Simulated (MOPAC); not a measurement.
# N2H (dinitrogen monohydride) at AM1

What is the adiabatic ionisation energy of N2H (dinitrogen monohydride) at AM1? 

Program for the calculation: MOPAC 23.2.5.

12 further runs of the same task are left out: 12 set aside as unsound or not needed.

**Measured values to compare with.**

From Active Thermochemical Tables, for the gas at 298.15 K: heat of formation 59.6 kcal/mol.

The runs below are set against these values where they give the same quantity.

## 1. The structure to begin with

N2H: 3 atoms, total charge 0, spin state doublet. As SMILES, `[N]=N`. All atoms were displaced at random from a relaxed shape. The run starts from this shape.

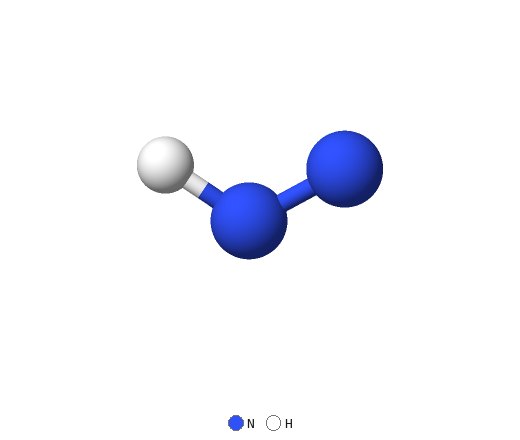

Viewed from a chosen angle; nitrogen blue, hydrogen white.

## 2. A geometry optimisation at AM1

Contents of mol.mop:

```
AM1 MULLIK GNORM=0.02 UHF GRADIENTS EF DISP CYCLES=300 AUX(PRECISION=6) T=10M THREADS=1
HN2 charge 0

N 0.699609 1 -0.610142 1 0.324885 1
N -0.267556 1 -0.216863 1 -0.167619 1
H -0.433178 1 0.828489 1 -0.153582 1
```

The run is started by

```sh
$ mopac mol.mop
```

mol.out:

```text
MOPAC v23.2.5
AM1 CALCULATION RESULTS
[...]
 *  GNORM      - EXIT WHEN GRADIENT NORM DROPS BELOW 0.020
[...]
           Empirical Formula: H N2  =     3 atoms
      MOLECULAR POINT GROUP   :   Cs
[...]
 CYCLE:     1 TIME:   0.000 TIME LEFT: 10.00M  GRAD.:    56.253 HEAT:  43.80694
[...]
 CYCLE:    22 TIME:   0.008 TIME LEFT: 10.00M  GRAD.:     0.079 HEAT:  41.35198
[...]
     SCF FIELD WAS ACHIEVED
[...]
                              SUM =         41.35198 KCAL/MOL = FINAL HEAT OF FORMATION
          TOTAL ENERGY            =       -426.47837 EV
          ELECTRONIC ENERGY       =       -758.99117 EV
          CORE-CORE REPULSION     =        332.51281 EV
          COSMO AREA              =         56.75 SQUARE ANGSTROMS
          COSMO VOLUME            =         38.66 CUBIC ANGSTROMS
          GRADIENT NORM           =          0.07924          =       0.04575 PER ATOM
          IONIZATION POTENTIAL    =          9.482783 EV
          ALPHA SOMO LUMO (EV)    =         -9.483  1.034
          BETA  SOMO LUMO (EV)    =        -13.786  0.736
          NO. OF ALPHA ELECTRONS  =          6
          NO. OF BETA  ELECTRONS  =          5
          MOLECULAR WEIGHT        =         29.0213         POINT GROUP:  Cs
[...]
                             CARTESIAN COORDINATES
   1    N        0.700999474    -0.642133502     0.322431969
   2    N       -0.240277629    -0.174068423    -0.148307812
   3    H       -0.540051344     0.788216685    -0.216426792
           Empirical Formula: H N2  =     3 atoms
      MOLECULAR POINT GROUP   :   Cs
[...]
              NET ATOMIC CHARGES AND DIPOLE CONTRIBUTIONS
  ATOM NO.   TYPE          CHARGE      No. of ELECS.   s-Pop       p-Pop
    1          N          -0.056347        5.0563     1.86460     3.19175
    2          N          -0.137188        5.1372     1.64043     3.49676
    3          H           0.193534        0.8065     0.80647
 DIPOLE           X         Y         Z       TOTAL
 POINT-CHG.    -0.533     1.021    -0.191     1.168
 HYBRID        -0.189     0.933    -0.010     0.952
 SUM           -0.722     1.954    -0.201     2.093
[...]
                    (S**2)  =    0.755891
[...]
 * JOB ENDED NORMALLY *
[...]
```

Run time: 0.04 s. Hardware: 1 thread of Arm Neoverse N1, shared host.

Step by step:

```tsv
step	energy from the first frame kept (eV)	largest force (eV/Å)
0	0.0000	1.8917
1	-0.0178	3.1681
2	-0.0523	1.9664
3	-0.0874	0.8940
4	-0.1029	0.6812
5	-0.1063	0.1305
6	-0.1065	0.0033
7	-0.1065	0.0049
8	-0.1065	0.0034
9	-0.1065	0.0025
10	-0.1065	0.0030
11	-0.1065	0.0026
12	-0.1065	0.0027
13	-0.1065	0.0027
14	-0.1065	0.0027
15	-0.1065	0.0027
16	-0.1065	0.0027
17	-0.1065	0.0042
18	-0.1065	0.0027
19	-0.1065	0.0027
20	-0.1065	0.0027
21	-0.1065	0.0027
```

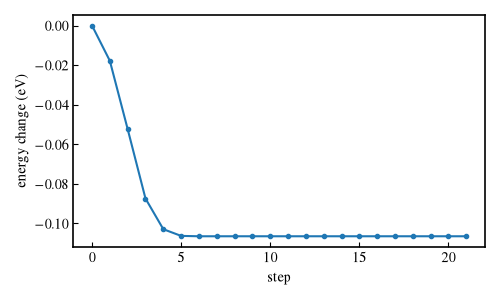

Energy along the run.

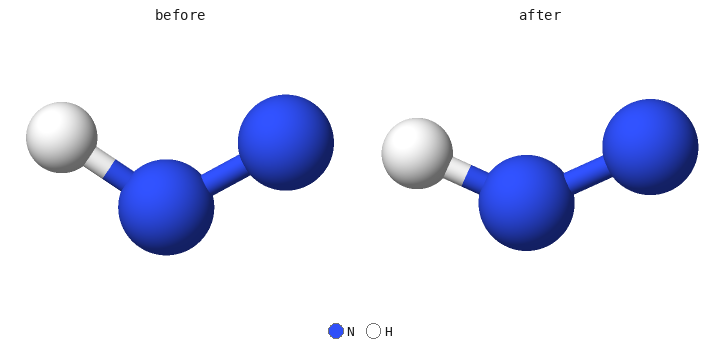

Before and after, at one scale.

After the run. Bond lengths: N1–N2 1.152 Å, N2–H3 1.010 Å. Angles: N1–N2–H3 131.1°.

## 3. The singlet cation: a structure relaxation at AM1

Contents of hn2.mop:

```
AM1 DISP CHARGE=1 CYCLES=300 GNORM=0.05 AUX(PRECISION=6) THREADS=1
optimise of HN2

N      0.700999 1    -0.642134 1     0.322432 1
N     -0.240278 1    -0.174068 1    -0.148308 1
H     -0.540051 1     0.788217 1    -0.216427 1
```

The run is started by

```sh
$ mopac hn2.mop
```

hn2.out, shortened:

```text
MOPAC v23.2.5
AM1 CALCULATION RESULTS
[...]
 *  GNORM      - EXIT WHEN GRADIENT NORM DROPS BELOW 0.050
[...]
           Empirical Formula: H N2  =     3 atoms
      MOLECULAR POINT GROUP   :   Cs
[...]
 CYCLE:     1 TIME:   0.000 TIME LEFT:  2.00D  GRAD.:   224.391 HEAT:  256.7850
[...]
 CYCLE:    22 TIME:   0.000 TIME LEFT:  2.00D  GRAD.:     0.093 HEAT:  233.8402
[...]
     SCF FIELD WAS ACHIEVED
[...]
                              SUM =        233.84018 KCAL/MOL = FINAL HEAT OF FORMATION
          TOTAL ENERGY            =       -418.13129 EV
          ELECTRONIC ENERGY       =       -756.48063 EV
          CORE-CORE REPULSION     =        338.34934 EV
          COSMO AREA              =         56.63 SQUARE ANGSTROMS
          COSMO VOLUME            =         38.40 CUBIC ANGSTROMS
          GRADIENT NORM           =          0.09339          =       0.05392 PER ATOM
          IONIZATION POTENTIAL    =         24.726719 EV
          HOMO LUMO ENERGIES (EV) =        -24.727 -7.506
          NO. OF FILLED LEVELS    =          5
          MOLECULAR WEIGHT        =         29.0213         POINT GROUP:  C*v
[...]
                             CARTESIAN COORDINATES
   1    N        0.660836519    -0.728725929     0.291627445
   2    N       -0.119750531    -0.037271348    -0.068242523
   3    H       -0.839640147     0.601060995    -0.400064653
           Empirical Formula: H N2  =     3 atoms
      MOLECULAR POINT GROUP   :   C*v
[...]
              NET ATOMIC CHARGES AND DIPOLE CONTRIBUTIONS
  ATOM NO.   TYPE          CHARGE      No. of ELECS.   s-Pop       p-Pop
    1          N           0.475498        4.5245     1.86464     2.65986
    2          N           0.080540        4.9195     1.52397     3.39549
    3          H           0.443962        0.5560     0.55604
 DIPOLE           X         Y         Z       TOTAL
 POINT-CHG.    -1.442     1.278    -0.665     2.038
 HYBRID        -0.551     0.489    -0.254     0.779
 SUM           -1.993     1.767    -0.919     2.818
[...]
 * JOB ENDED NORMALLY *
[...]
```

Wall time 0.04 s (1 thread of Arm Neoverse N1, shared host).

The path in brief:

```tsv
step	energy from the first frame kept (eV)	largest force (eV/Å)
0	0.0000	7.6648
1	-0.1117	6.4240
2	-0.3360	2.6615
3	-0.5366	2.8798
4	-0.8324	2.4866
5	-0.9672	2.6017
6	-0.9912	1.0432
7	-0.9947	0.1123
8	-0.9950	0.0068
9	-0.9950	0.0064
10	-0.9950	0.0051
11	-0.9950	0.0033
12	-0.9950	0.0032
13	-0.9950	0.0040
14	-0.9950	0.0036
15	-0.9950	0.0039
16	-0.9950	0.0034
17	-0.9950	0.0044
18	-0.9950	0.0040
19	-0.9950	0.0034
20	-0.9950	0.0040
21	-0.9950	0.0031
```

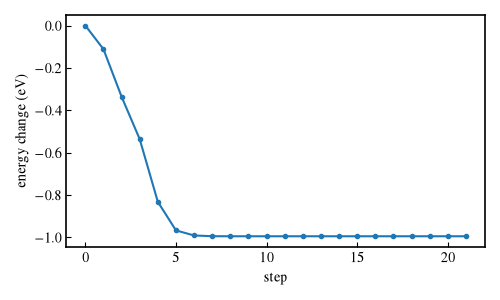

Energy along the run.

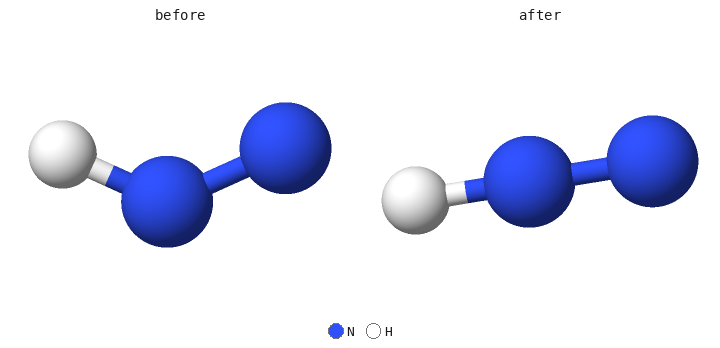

Before and after, at one scale.

After the run. Bond lengths: N1–N2 1.103 Å, N2–H3 1.018 Å. Angles: N1–N2–H3 180.0°.

## 4. Outcome

At AM1:

```
                                                               quantity           value
                                    run 1, AM1: total energy at the end    -15.67279 Eh
                                              run 1, AM1: dipole moment          2.09 D
                                 run 1, AM1: HOMO energy (over α and β)        -9.48 eV
                                 run 1, AM1: LUMO energy (over α and β)         0.74 eV
                                          run 1, AM1: heat of formation   41.4 kcal/mol
                                                       run 1, AM1: ⟨S²⟩           0.756
                                singlet cation: total energy at the end    -15.36604 Eh
                                            singlet cation: HOMO energy       -24.73 eV
                                            singlet cation: LUMO energy        -7.51 eV
                                          singlet cation: HOMO–LUMO gap        17.22 eV
                                      singlet cation: heat of formation  233.8 kcal/mol
adiabatic ionisation energy (to the singlet cation, no zero-point term)        8.347 eV
```

What this shows: The adiabatic ionisation energy (to the singlet cation, no zero-point term) is 8.35 eV (805 kJ/mol). The optimisation (run 1, AM1) took 21 steps and changed the energy by -0.106 eV. The measured heat of formation at 298 K is 59.6 kcal/mol (Active Thermochemical Tables); the method is off by -18.3 kcal/mol. The optimisation (singlet cation) took 21 steps and changed the energy by -0.995 eV.
